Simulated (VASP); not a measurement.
# A single sheet of MgI2 in VASP

Aim: model a single sheet of MgI2 by a slab and find how far its highest filled level lies below the vacuum.

Calculated with VASP 6.6.1; PBEsol; plane waves and PAW (I, Mg).

**1. The starting structure**

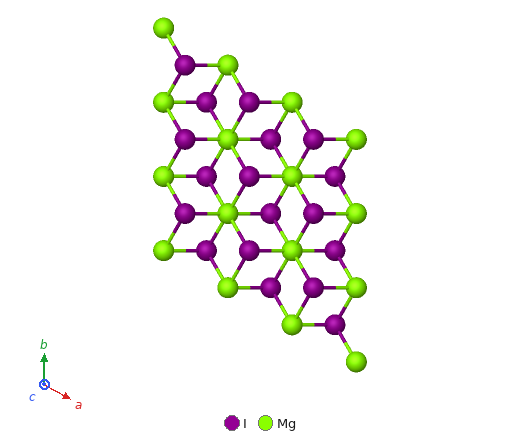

The starting structure, seen from above (iodine purple, magnesium green). 3×3×1 cells are drawn. Some periodic images of atoms are drawn too.

The cell holds 3 atoms: 2 I and 1 Mg. Cell: a = 4.140 Å, b = 4.140 Å, c = 18.440 Å, α = 90.0°, β = 90.0°, γ = 120.0°. It derives from MgI2. 1 sheet cut from a layered arrangement of the crystal. Vacuum lies along c.

Coordinates:

```cif
data_structure
_symmetry_space_group_name_H-M 'P 1'
_symmetry_Int_Tables_number 1
_cell_length_a 4.1400
_cell_length_b 4.1400
_cell_length_c 18.4400
_cell_angle_alpha 90.000
_cell_angle_beta 90.000
_cell_angle_gamma 120.000
_cell_volume 273.71
loop_
_atom_site_label
_atom_site_type_symbol
_atom_site_fract_x
_atom_site_fract_y
_atom_site_fract_z
_atom_site_occupancy
I1 I 0.33333 0.66667 0.59328 1
I2 I 0.66667 0.33333 0.40672 1
Mg3 Mg 0.00000 0.00000 0.50000 1
```

**2. Relaxing the slab**

All atoms relax at the fixed cell.

Contents of INCAR:

```
SYSTEM = MgI2
PREC = Normal
ENCUT = 300
EDIFF = 1E-05
NELM = 120
ISMEAR = 0
SIGMA = 0.05
LREAL = .FALSE.
ALGO = Fast
GGA = PS
NBANDS = 14
LORBIT = 11
LWAVE = .FALSE.
LCHARG = .FALSE.
KPAR = 2
IBRION = 2
NSW = 40
ISIF = 2
EDIFFG = -0.03
POTIM = 0.4
MAXMIX = 40
IDIPOL = 3
LDIPOL = .TRUE.
DIPOL = 0.5 0.5 0.5
```

Contents of POSCAR:

```
MgI2
1.0
    4.1400000000      0.0000000000      0.0000000000
   -2.0700000000      3.5853451720      0.0000000000
    0.0000000000      0.0000000000     18.4400000000
I Mg
2 1
Direct
    0.3333333330      0.6666666670      0.5932754880
    0.6666666670      0.3333333330      0.4067245120
    0.0000000000      0.0000000000      0.5000000000
```

Contents of KPOINTS:

```
Automatic mesh
0
Gamma
9 9 1
0 0 0
```

Potentials, in the order of the species: I and Mg (PBE family, release 64).

The run is started by

```sh
$ mpirun -np 2 vasp_std
```

The program printed:

```text
[banner, memory and clock lines left out]
running    2 mpi-ranks, on    1 nodes
 distrk:  each k-point on    1 cores,    2 groups
 distr:  one band on    1 cores,    1 groups

 POSCAR found type information on POSCAR I Mg
 POSCAR found :  2 types and       3 ions
|                                                                             |
|               ----> ADVICE to this user running VASP <----                  |
|                                                                             |
|     You enforced a specific xc type in the INCAR file but a different       |
|     [... a line on the potential file left out ...]
|     I HOPE YOU KNOW WHAT YOU ARE DOING!                                     |
|                                                                             |

 LDA part: xc-table for (Slater+PW92), standard interpolation
 POSCAR, INCAR and KPOINTS ok, starting setup
 FFT: planning ... GRIDC
 FFT: planning ... GRID_SOFT
 FFT: planning ... GRID
 WAVECAR not read
 entering main loop
       N       E                     dE             d eps       ncg     rms          rms(c)
DAV:   1     0.830271386349E+02    0.83027E+02   -0.34751E+03   336   0.504E+02
DAV:   2     0.120564797923E+01   -0.81821E+02   -0.75213E+02   526   0.115E+02
DAV:   3    -0.825508590087E+01   -0.94607E+01   -0.93995E+01   444   0.452E+01
DAV:   4    -0.855536681165E+01   -0.30028E+00   -0.30022E+00   464   0.102E+01
DAV:   5    -0.855940479984E+01   -0.40380E-02   -0.40379E-02   456   0.127E+00    0.383E+00
RMM:   6    -0.841880553935E+01    0.14060E+00   -0.12988E-01   336   0.155E+00    0.246E+00
RMM:   7    -0.838985809328E+01    0.28947E-01   -0.19287E-01   336   0.192E+00    0.534E-01
RMM:   8    -0.838341523084E+01    0.64429E-02   -0.20091E-02   336   0.740E-01    0.164E-01
RMM:   9    -0.838340363948E+01    0.11591E-04   -0.11697E-03   345   0.248E-01    0.448E-02
RMM:  10    -0.838342164291E+01   -0.18003E-04   -0.18968E-04   355   0.980E-02    0.337E-02
RMM:  11    -0.838345326989E+01   -0.31627E-04   -0.49793E-05   310   0.463E-02    0.445E-02
RMM:  12    -0.838345111437E+01    0.21555E-05   -0.12348E-05   247   0.249E-02
   1 F= -.83834511E+01 E0= -.83834511E+01  d E =-.838345E+01
 curvature:   0.00 expect dE= 0.000E+00 dE for cont linesearch  0.000E+00
 trial: gam= 0.00000 g(F)=  0.548E-02 g(S)=  0.000E+00 ort = 0.000E+00 (trialstep = 0.100E+01)
 search vector abs. value=  0.548E-02
 bond charge predicted
       N       E                     dE             d eps       ncg     rms          rms(c)
DAV:   1    -0.838791429980E+01   -0.44610E-02   -0.14935E-01   450   0.198E+00    0.171E-01
RMM:   2    -0.838841342394E+01   -0.49912E-03   -0.55980E-03   336   0.471E-01    0.115E-01
RMM:   3    -0.838848852325E+01   -0.75099E-04   -0.61291E-04   336   0.186E-01    0.476E-02
RMM:   4    -0.838850309299E+01   -0.14570E-04   -0.11105E-04   337   0.912E-02    0.323E-02
RMM:   5    -0.838851520523E+01   -0.12112E-04   -0.37006E-05   311   0.460E-02    0.111E-02
RMM:   6    -0.838851502199E+01    0.18323E-06   -0.80068E-06   237   0.216E-02
   2 F= -.83885150E+01 E0= -.83885150E+01  d E =-.506391E-02
[...]
3 F= -.83953769E+01 E0= -.83953769E+01  d E =-.119257E-01
[...]
4 F= -.83978217E+01 E0= -.83978217E+01  d E =-.143706E-01
 curvature:  -2.07 expect dE=-0.831E-03 dE for cont linesearch -0.831E-03
 ZBRENT: bracketing found
 ZBRENT: interpolating
 opt :   5.3493  next Energy=    -8.398864 (dE=-0.154E-01)
 bond charge predicted
       N       E                     dE             d eps       ncg     rms          rms(c)
DAV:   1    -0.839763734797E+01    0.17649E-03   -0.29347E-01   348   0.278E+00    0.245E-01
RMM:   2    -0.839857891678E+01   -0.94157E-03   -0.11142E-02   336   0.657E-01    0.722E-02
RMM:   3    -0.839868653307E+01   -0.10762E-03   -0.10592E-03   336   0.260E-01    0.211E-02
RMM:   4    -0.839871185467E+01   -0.25322E-04   -0.25019E-04   341   0.132E-01    0.226E-02
RMM:   5    -0.839871942336E+01   -0.75687E-05   -0.62691E-05   318   0.658E-02
   5 F= -.83987194E+01 E0= -.83987194E+01  d E =-.152683E-01
 curvature:  -2.59 expect dE=-0.179E-04 dE for cont linesearch -0.179E-04
 trial: gam=-0.03428 g(F)=  0.692E-05 g(S)=  0.000E+00 ort = 0.195E-03 (trialstep = 0.187E+01)
 search vector abs. value=  0.884E-08
 reached required accuracy - stopping structural energy minimisation
```

Wall time 12 s (2 MPI ranks of AMD EPYC 7R43, shared host); peak memory 0.3 GiB; 23 s of CPU time.

Lines that name or quote the potential files are left out of all logs, and their timing lines are given in words.

OUTCAR, selected parts (step 2):

```text
ion  position               nearest neighbor table
   1  0.333  0.667  0.593-   3 2.94   3 2.94   3 2.94
   2  0.667  0.333  0.407-   3 2.94   3 2.94   3 2.94
   3  0.000  0.000  0.500-   1 2.94   2 2.94   2 2.94   1 2.94   2 2.94   1 2.94

  LATTYP: Found a hexagonal cell.
 ALAT       =     4.1400000000
 C/A-ratio  =     4.4541062802

 Subroutine GETGRP returns: Found 12 space group operations
 (whereof 12 operations were pure point group operations)

The static configuration has the point symmetry D_3d.

 Found     12 irreducible k-points:

   k-points           NKPTS =     12   k-points in BZ     NKDIM =     12   number of bands    NBANDS=     14

   dimension x,y,z NGX =    18 NGY =   18 NGZ =   80
   dimension x,y,z NGXF=    36 NGYF=   36 NGZF=  160

   ENCUT  =  300.0 eV  22.05 Ry    4.70 a.u.   5.85  5.85 26.04*2*pi/ulx,y,z

   NELECT =      16.0000    total number of electrons

 k-points in reciprocal lattice and weights: Automatic mesh
   0.00000000  0.00000000  0.00000000       0.012
   0.11111111  0.00000000  0.00000000       0.074
   0.22222222  0.00000000  0.00000000       0.074
   0.33333333  0.00000000  0.00000000       0.074
   0.44444444  0.00000000  0.00000000       0.074
   0.11111111  0.11111111  0.00000000       0.074
   0.22222222  0.11111111  0.00000000       0.148
   0.33333333  0.11111111  0.00000000       0.148
   0.44444444  0.11111111  0.00000000       0.074
   0.22222222  0.22222222  0.00000000       0.074
   0.33333333  0.22222222  0.00000000       0.148
   0.33333333  0.33333333  0.00000000       0.025

 dipolmoment           0.000000      0.000000     -0.000000 electrons x Angstroem

 average (electrostatic) potential at core
       1 -97.5682       2 -97.5682       3 -43.8312

 E-fermi :  -2.9607

 k-point     1 :       0.0000    0.0000    0.0000
  band No.  band energies     occupation
    ...
      4      -3.8937      2.00000
      5      -3.4965      2.00000
      6      -3.4965      2.00000
      7      -3.2086      2.00000
      8      -3.2086      2.00000
      9       0.8440      0.00000
     10       1.6047      0.00000
     11       2.8502      0.00000
     12       2.9455      0.00000
     13       3.4818      0.00000
    ...

 k-point     2 :       0.1111    0.0000    0.0000
  band No.  band energies     occupation
    ...
      4      -4.1372      2.00000
      5      -3.7543      2.00000
      6      -3.6509      2.00000
      7      -3.6117      2.00000
      8      -3.2407      2.00000
      9       1.2711      0.00000
     10       2.0835      0.00000
     11       2.7652      0.00000
     12       2.9815      0.00000
     13       3.3845      0.00000
    ...

 k-point     3 :       0.2222    0.0000    0.0000
  band No.  band energies     occupation
    ...
      4      -5.0529      2.00000
      5      -4.3778      2.00000
      6      -3.9544      2.00000
      7      -3.7556      2.00000
      8      -3.3754      2.00000
      9       1.4291      0.00000
     10       2.2618      0.00000
     11       2.9229      0.00000
     12       3.3317      0.00000
     13       3.7913      0.00000
    ...

  Total       -0.1058201     -0.1058201     -0.0176585      0.0000000      0.0000000      0.0000000
  in kB       -0.6194217     -0.6194217     -0.1033647      0.0000000      0.0000000      0.0000000
  external PRESSURE =      -0.4474027 kB  Pullay stress =       0.0000000 kB

  energy-cutoff  :      300.00
  volume of cell :      273.71
      direct lattice vectors                 reciprocal lattice vectors
     4.140000000  0.000000000  0.000000000     0.241545894  0.139456587  0.000000000
    -2.070000000  3.585345172  0.000000000     0.000000000  0.278913173  0.000000000
     0.000000000  0.000000000 18.440000000     0.000000000  0.000000000  0.054229935

 POSITION                                       TOTAL-FORCE (eV/Angst)
 -----------------------------------------------------------------------------------
     -0.00000      2.39023     10.88499        -0.000000     -0.000000     -0.009470
      2.07000      1.19512      7.55501         0.000000      0.000000      0.009470
      0.00000      0.00000      9.22000         0.000000      0.000000      0.000000
 -----------------------------------------------------------------------------------
    total drift:                                0.000000      0.000000     -0.000000

  FREE ENERGIE OF THE ION-ELECTRON SYSTEM (eV)
  ---------------------------------------------------
  free  energy   TOTEN  =        -8.3987194234 eV

  energy  without entropy=       -8.3987194234  energy(sigma->0) =       -8.39871942

 reached required accuracy - stopping structural energy minimisation

 vacuum level on the upper side and lower side of the slab         3.182         3.182

 total charge
# of ion       s       p       d       tot
------------------------------------------
    1        1.504   2.815   0.012   4.331
    2        1.504   2.815   0.012   4.331
    3        0.139   0.114   0.028   0.282
--------------------------------------------------
tot          3.147   5.744   0.053   8.944

[... 3 further parts left out ...]
```

CONTCAR:

```
MgI2
   1.00000000000000
     4.1399999999999997    0.0000000000000000    0.0000000000000000
    -2.0699999999999998    3.5853451719999998    0.0000000000000000
     0.0000000000000000    0.0000000000000000   18.4400000000000013
  I               Mg
     2     1
Direct
     0.3333333329999988    0.6666666670000012    0.5902922217219190
     0.6666666670000012    0.3333333329999988    0.4097077782780811
     0.0000000000000000    0.0000000000000000    0.5000000000000000
```

The gap is read on the k-mesh alone, so it is an upper bound where the band edges lie off the mesh. The PAW data sets were made with PBE, which is usual practice but a small mismatch for other functionals. The run keeps the 12 symmetry operations of its start, so it cannot find a distortion of lower symmetry.

Step by step:

| step | energy less that of the first step (eV) | largest force (eV/Å) |
| --- | --- | --- |
| 1 | 0.0000 | 0.2665 |
| 2 | -0.0051 | 0.2184 |
| 3 | -0.0119 | 0.1250 |
| 4 | -0.0144 | 0.0722 |
| 5 | -0.0153 | 0.0095 |

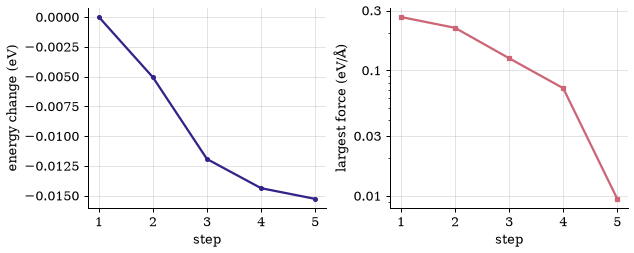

Energy and largest force along the relaxation.

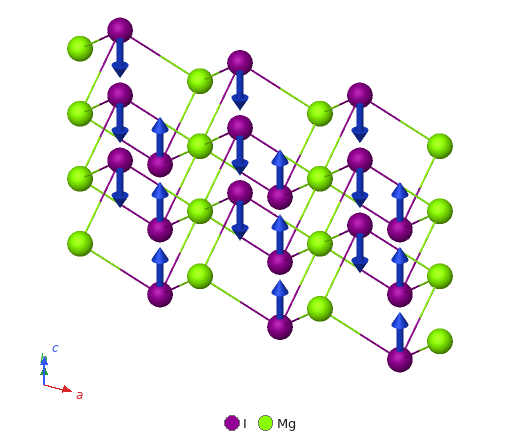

Displacements in the relaxation, exaggerated; the longest in the cell stands for 0.06 Å. 3×3×1 cells are drawn. Some periodic images of atoms are drawn too.

The atoms that moved most (Å):

| atom | dx | dy | dz | length |
| --- | --- | --- | --- | --- |
| I2 | 0.000 | 0.000 | 0.055 | 0.055 |
| I1 | 0.000 | 0.000 | -0.055 | 0.055 |

Final coordinates:

```xyz
3
Lattice="4.1400 0.0000 0.0000 -2.0700 3.5853 0.0000 0.0000 0.0000 18.4400" Properties=species:S:1:pos:R:3
I     0.0000    2.3902   10.8850
I     2.0700    1.1951    7.5550
Mg    0.0000    0.0000    9.2200
```

This step gave:

```
electronic cycles              : 35
electrons                      : 16
free energy (TOTEN)            : -8.399 eV
Fermi energy                   : -2.961 eV
metallic                       : no
dipole moment                  : 0, 0, 0 e·Å
gap on the k-mesh              : 3.666 eV
least direct gap on the k-mesh : 4.053 eV
```

The run ended after 5 ionic steps, 0.015 eV below its first step, once the forces on the free atoms met EDIFFG = -0.03.

[end of part 1 of 2]

[Lines on the potential files, build, host, timing and source positions are cut from VASP's logs without a mark.]

[Logs are printed without paths, hosts, clocks, repeated set-up lines and the standing remarks that a program may print on its own settings, such as how far it seeks lower states.]

[Hosts, paths, dates, database ids (printed as entryN), source tags and the programs' standing remarks are cut or masked in the printed files.]

[Runs that stopped without an error message from VASP are left out.]

[In band tables of VASP the shares of atoms and orbitals are scaled to a sum of 1 inside the atoms' spheres.]
